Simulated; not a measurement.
# Rb: energies, forces and stress near the listed structure

How do energy, forces, pressure and gap of Rb change under random distortions, distortions that keep the symmetry? Each case is one self-consistent run.

Method: DFT PBE, scalar-relativistic, plane waves, PAW.

### Step 1. The starting structure

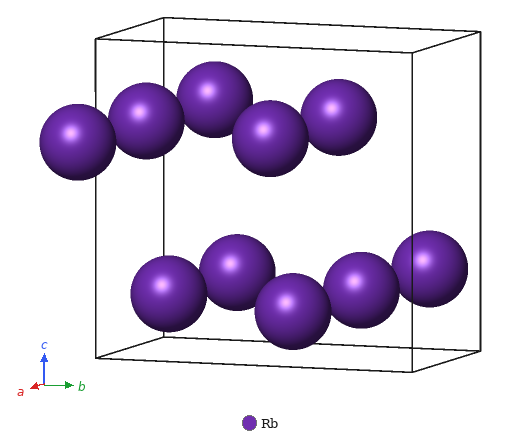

The starting structure, seen slightly off an axis (rubidium purple). 2×1×1 cells are drawn. The cell drawn here is the conventional one.

Structure file:

```
CELL_PARAMETERS angstrom
2.53818 -4.44472 0.00000
2.53818 4.44472 0.00000
0.00000 0.00000 8.44800
ATOMIC_POSITIONS crystal
Rb 0.83971 0.16029 0.75000
Rb 0.16029 0.83971 0.25000
```

The structure comes from the Materials Project (structure only).

### Step 2. A distortion that keeps the symmetry

Against the listed cell: strain xx, yy, zz, yz, xz, xy = +6.0, -3.5, +5.0, +0.0, +0.0, +0.0 %; atoms moved by 0.25 Å root mean square, at most 0.25 Å.

The input, input.yaml:

```yaml
crystal:
  lattice:
    - [2.6907714168, -4.2884426607, 0.0]
    - [2.6907714168, 4.2884426607, 0.0]
    - [0.0, 0.0, 8.8666858188]
  atoms:
    - { symbol: Rb, position: [0.8115879972, 0.1884120028, 0.75] }
    - { symbol: Rb, position: [0.1884120028, 0.8115879972, 0.25] }
basis:
  ecutwfc: 420
kpoints:
  mp_grid: { grid: [10, 10, 6] }
hamiltonian:
  xc: pbe
scf:
  occupations: { method: gaussian, width: 0.1 }
output:
  forces: true
  stress: true
  eigenvalues: true
```

What it wrote, shortened:

```text
Warning: RAYON_NUM_THREADS=1 ignored (pool sized by the plan → 1); use --threads N
[...]
Pseudopotentials: kind: paw
Pseudopotential: Rb, paw, valence charge 9, recommended cutoff 420 eV (normal), Rb.paw
Functional definition: PBE
[...]
Crystal: 2 atoms, lattice volume = 204.629 Å³
Basis set: ecut = 420 eV, 3987 PW (Γ), exchange–correlation on 72×72×120 points (8 copies of the dense FFT grid, shifted against one another)
Bands: 13, of which v1, the nominal top of the filled ones, is band 9 counted from 1 (8 counted from 0)
Symmetry: 8 space group operations
Space group: Cmcm (ITA 63), of the structure as read, at distance tolerance 5.9e-5 Å
k-points: 124 of 600
[...]
SCF iter   1: F=—  HF=-6534.679773 eV  |F-HF|=—  |Δ(HF+E_count)|=         —  Δρ=3.08e-4  dr2=5.76e-4  ethr=1.77e-3  ⟨swp⟩=7.4  Hψ=10616  notcnv=0
[...]
SCF iter   7: F=-6534.680959 eV  HF=-6534.680959 eV  |F-HF|=5.54e-9  |Δ(HF+E_count)|=   3.16e-8  Δρ=2.88e-6  dr2=2.06e-8  ethr=5.56e-10  ⟨swp⟩=6.4  Hψ=8718  notcnv=0
[...]
SCF converged after 7 iterations
Free energy (F): -6534.680959 eV
[...]
E sigma→0 (E₀):  -6534.676558 eV
Entropy (-TS):   -0.008802 eV (-4.401 meV/atom)
Fermi energy:    1.477852 eV
[...]
--- Forces (eV/Å), atoms counted from 1 ---
  atom   1  Rb     0.00000000    -0.00016430     0.00000000
  atom   2  Rb     0.00000000     0.00016430    -0.00000000
[...]
--- Stress (GPa, compression-positive) ---
       -0.229287      -0.000000       0.000000
       -0.000000      -0.147659      -0.000000
        0.000000      -0.000000      -0.365036
  P = ⅓ Tr σ = -0.2473 GPa (-2.473 kbar)
--- Band table (eV; the first three rows and the last of 124) ---
  k-point 0: bands = ["-27.4853", "-27.4837", "-11.5915", "-11.5455", "-11.5389", "-11.5378", "-11.5361", "-11.5344", "-0.3376", "1.4934", "1.9597", "4.6038", "4.7241"]
[...]
```

Wall time 16 s (1 thread of an x86-64 CPU, shared host); peak memory 0.61 GiB.

### Step 3. A distortion that keeps the symmetry

Against the listed cell: strain xx, yy, zz, yz, xz, xy = -6.3, -4.5, +3.6, +0.0, +0.0, +0.0 %; atoms moved by 0.25 Å root mean square, at most 0.25 Å.

The input, input.yaml:

```yaml
crystal:
  lattice:
    - [2.3778904292, -4.2448844147, 0.0]
    - [2.3778904292, 4.2448844147, 0.0]
    - [0.0, 0.0, 8.7516240206]
  atoms:
    - { symbol: Rb, position: [0.8678345228, 0.1321654772, 0.75] }
    - { symbol: Rb, position: [0.1321654772, 0.8678345228, 0.25] }
basis:
  ecutwfc: 420
kpoints:
  mp_grid: { grid: [10, 10, 6] }
hamiltonian:
  xc: pbe
scf:
  occupations: { method: gaussian, width: 0.1 }
output:
  forces: true
  stress: true
  eigenvalues: true
  populations: true
```

What it wrote, shortened:

```text
Warning: RAYON_NUM_THREADS=1 ignored (pool sized by the plan → 1); use --threads N
[...]
[... 3 set-up lines as earlier in the session ...]
[...]
Crystal: 2 atoms, lattice volume = 176.676 Å³
Basis set: ecut = 420 eV, 3433 PW (Γ), exchange–correlation on 72×72×120 points (8 copies of the dense FFT grid, shifted against one another)
Bands: 13, of which v1, the nominal top of the filled ones, is band 9 counted from 1 (8 counted from 0)
[... 1 set-up line as earlier in the session ...]
Space group: Cmcm (ITA 63), of the structure as read, at distance tolerance 5.6e-5 Å
k-points: 124 of 600
[...]
SCF iter   1: F=—  HF=-6534.677850 eV  |F-HF|=—  |Δ(HF+E_count)|=         —  Δρ=3.38e-4  dr2=5.86e-4  ethr=1.77e-3  ⟨swp⟩=7.5  Hψ=10711  notcnv=0
[...]
SCF iter   6: F=-6534.678580 eV  HF=-6534.678580 eV  |F-HF|=1.76e-8  |Δ(HF+E_count)|=   1.78e-7  Δρ=4.04e-6  dr2=6.38e-8  ethr=5.56e-10  ⟨swp⟩=6.8  Hψ=8719  notcnv=0
[...]
SCF converged after 6 iterations
Free energy (F): -6534.678580 eV
[...]
E sigma→0 (E₀):  -6534.673980 eV
Entropy (-TS):   -0.009202 eV (-4.601 meV/atom)
Fermi energy:    2.079889 eV
[...]
--- Forces (eV/Å), atoms counted from 1 ---
  atom   1  Rb     0.00000000     0.02434519     0.00000000
  atom   2  Rb     0.00000000    -0.02434519     0.00000000
[...]
--- Stress (GPa, compression-positive) ---
        0.259235       0.000000       0.000000
        0.000000       0.298281       0.000000
        0.000000       0.000000      -0.173885
  P = ⅓ Tr σ = 0.1279 GPa (1.279 kbar)
--- Band table (eV; the first three rows and the last of 124) ---
  k-point 0: bands = ["-26.8259", "-26.8231", "-10.9555", "-10.8720", "-10.8718", "-10.8603", "-10.8602", "-10.8593", "0.0594", "1.9281", "2.4685", "5.1184", "5.5735"]
[...]
--- Löwdin populations: 2 sites ---
  site symbol       q [e]
     0     Rb      8.9709
     1     Rb      8.9709
  spilling = 0.003239 (of n_electrons = 18.000000)
```

It took 14 s on 1 thread of an x86-64 CPU, shared host; peak memory 0.56 GiB.

Site by site:

```csv
atom,Löwdin electrons
Rb1,8.97
Rb2,8.97
```

### Step 4. A random distortion, cell strained

Against the listed cell: strain xx, yy, zz, yz, xz, xy = +1.0, +4.1, -0.4, +3.0, -2.4, +0.1 %; atoms moved by 0.06 Å root mean square, at most 0.06 Å.

The input, input.yaml:

```yaml
crystal:
  lattice:
    - [2.5590561073, -4.6233602985, -0.193902455]
    - [2.5682122284, 4.6285889416, 0.0727806838]
    - [-0.2015693468, 0.253440084, 8.4153090292]
  atoms:
    - { symbol: Rb, position: [0.8335136928, 0.1620579307, 0.7444223503] }
    - { symbol: Rb, position: [0.1664863072, 0.8379420693, 0.2555776497] }
basis:
  ecutwfc: 420
kpoints:
  mp_grid: { grid: [8, 8, 6] }
hamiltonian:
  xc: pbe
scf:
  occupations: { method: gaussian, width: 0.1 }
output:
  forces: true
  stress: true
  eigenvalues: true
```

What it wrote, shortened:

```text
Warning: RAYON_NUM_THREADS=1 ignored (pool sized by the plan → 1); use --threads N
[...]
[... 3 set-up lines as earlier in the session ...]
[...]
Crystal: 2 atoms, lattice volume = 199.313 Å³
Basis set: ecut = 420 eV, 3883 PW (Γ), exchange–correlation on 72×72×120 points (8 copies of the dense FFT grid, shifted against one another)
Bands: 13, of which v1, the nominal top of the filled ones, is band 9 counted from 1 (8 counted from 0)
Symmetry: 2 space group operations
Space group: P-1 (ITA 2), of the structure as read, at distance tolerance 5.8e-5 Å
k-points: 196 of 384
[...]
SCF iter   1: F=—  HF=-6534.687012 eV  |F-HF|=—  |Δ(HF+E_count)|=         —  Δρ=2.70e-4  dr2=5.06e-4  ethr=1.77e-3  ⟨swp⟩=7.4  Hψ=16924  notcnv=0
[...]
SCF iter   7: F=-6534.688113 eV  HF=-6534.688113 eV  |F-HF|=1.22e-9  |Δ(HF+E_count)|=   1.92e-8  Δρ=3.56e-6  dr2=4.00e-8  ethr=5.56e-10  ⟨swp⟩=6.4  Hψ=13660  notcnv=0
[...]
SCF converged after 7 iterations
Free energy (F): -6534.688113 eV
[...]
E sigma→0 (E₀):  -6534.683433 eV
Entropy (-TS):   -0.009360 eV (-4.680 meV/atom)
Fermi energy:    1.566319 eV
[...]
--- Forces (eV/Å), atoms counted from 1 ---
  atom   1  Rb     0.00640275    -0.00612608     0.02905648
  atom   2  Rb    -0.00640275     0.00612608    -0.02905648
[...]
--- Stress (GPa, compression-positive) ---
       -0.152185      -0.009040       0.040149
       -0.009040      -0.238720      -0.054660
        0.040149      -0.054660      -0.192656
  P = ⅓ Tr σ = -0.1945 GPa (-1.945 kbar)
--- Band table (eV; the first three rows and the last of 196) ---
  k-point 0: bands = ["-27.3681", "-27.3653", "-11.4915", "-11.4295", "-11.4278", "-11.4199", "-11.4178", "-11.4159", "-0.2728", "1.7723", "2.2401", "4.7966", "5.0855"]
[...]
```

It took 20 s on 1 thread of an x86-64 CPU, shared host; peak memory 0.72 GiB.

### Step 5. A distortion that keeps the symmetry

Against the listed cell: strain xx, yy, zz, yz, xz, xy = -3.8, -2.8, -1.8, +0.0, +0.0, +0.0 %; atoms moved by 0.03 Å root mean square, at most 0.03 Å.

The input, input.yaml:

```yaml
crystal:
  lattice:
    - [2.4420047615, -4.3196890351, 0.0]
    - [2.4420047615, 4.3196890351, 0.0]
    - [0.0, 0.0, 8.2958542696]
  atoms:
    - { symbol: Rb, position: [0.8430860515, 0.1569139485, 0.75] }
    - { symbol: Rb, position: [0.1569139485, 0.8430860515, 0.25] }
basis:
  ecutwfc: 420
kpoints:
  mp_grid: { grid: [10, 10, 6] }
hamiltonian:
  xc: pbe
scf:
  occupations: { method: gaussian, width: 0.1 }
output:
  forces: true
  stress: true
  eigenvalues: true
  populations: true
```

What it wrote, shortened:

```text
Warning: RAYON_NUM_THREADS=1 ignored (pool sized by the plan → 1); use --threads N
[...]
[... 3 set-up lines as earlier in the session ...]
[...]
Crystal: 2 atoms, lattice volume = 175.021 Å³
Basis set: ecut = 420 eV, 3405 PW (Γ), exchange–correlation on 72×72×120 points (8 copies of the dense FFT grid, shifted against one another)
Bands: 13, of which v1, the nominal top of the filled ones, is band 9 counted from 1 (8 counted from 0)
[... 2 set-up lines as earlier in the session ...]
k-points: 124 of 600
[...]
SCF iter   1: F=—  HF=-6534.699812 eV  |F-HF|=—  |Δ(HF+E_count)|=         —  Δρ=2.44e-4  dr2=2.38e-4  ethr=1.77e-3  ⟨swp⟩=7.4  Hψ=10718  notcnv=0
[...]
SCF iter   6: F=-6534.700722 eV  HF=-6534.700722 eV  |F-HF|=1.35e-8  |Δ(HF+E_count)|=   9.61e-8  Δρ=5.68e-6  dr2=9.51e-8  ethr=5.56e-10  ⟨swp⟩=4.3  Hψ=8556  notcnv=0
[...]
SCF converged after 6 iterations
Free energy (F): -6534.700722 eV
[...]
E sigma→0 (E₀):  -6534.696130 eV
Entropy (-TS):   -0.009183 eV (-4.592 meV/atom)
Fermi energy:    2.097154 eV
[...]
--- Forces (eV/Å), atoms counted from 1 ---
  atom   1  Rb     0.00000000     0.00584113     0.00000000
  atom   2  Rb     0.00000000    -0.00584113     0.00000000
[...]
--- Stress (GPa, compression-positive) ---
        0.188259       0.000000       0.000000
        0.000000       0.185555       0.000000
        0.000000       0.000000       0.028512
  P = ⅓ Tr σ = 0.1341 GPa (1.341 kbar)
--- Band table (eV; the first three rows and the last of 124) ---
  k-point 0: bands = ["-26.7671", "-26.7631", "-10.9092", "-10.8213", "-10.8151", "-10.8084", "-10.8060", "-10.8056", "0.0848", "2.1621", "2.7066", "5.5498", "5.5543"]
[...]
--- Löwdin populations: 2 sites ---
  site symbol       q [e]
     0     Rb      8.9731
     1     Rb      8.9731
  spilling = 0.002991 (of n_electrons = 18.000000)
```

Run time: 14 s. Hardware: 1 thread of an x86-64 CPU, shared host; peak memory 0.59 GiB.

Per atom:

```csv
atom,Löwdin electrons
Rb1,8.97
Rb2,8.97
```

### Step 6. Summary of results

| step | case | energy (meV/atom) | pressure (GPa) | largest force (eV/Å) | gap on the mesh (eV) |
| --- | --- | --- | --- | --- | --- |
| 2 | a distortion that keeps the symmetry | +0.0 | -0.2 | 0.00 | 0.00 |
| 3 | a distortion that keeps the symmetry | +1.3 | 0.1 | 0.02 | 0.00 |
| 4 | a random distortion, cell strained | -3.4* | -0.2 | 0.03 | 0.00 |
| 5 | a distortion that keeps the symmetry | -9.8 | 0.1 | 0.01 | 0.00 |

Energies are counted from step 2, with the smearing taken to zero; a star marks another k mesh, which can shift energies by itself, so starred rows don't rank against the others. A gap of 0.00 means none on the mesh at this level.

What this shows: The pressure is 0.1 GPa in the smallest cell and -0.2 GPa in the largest; between them shape and moved atoms count too. The distorted cells of the listed formula and level show no gap on the mesh.
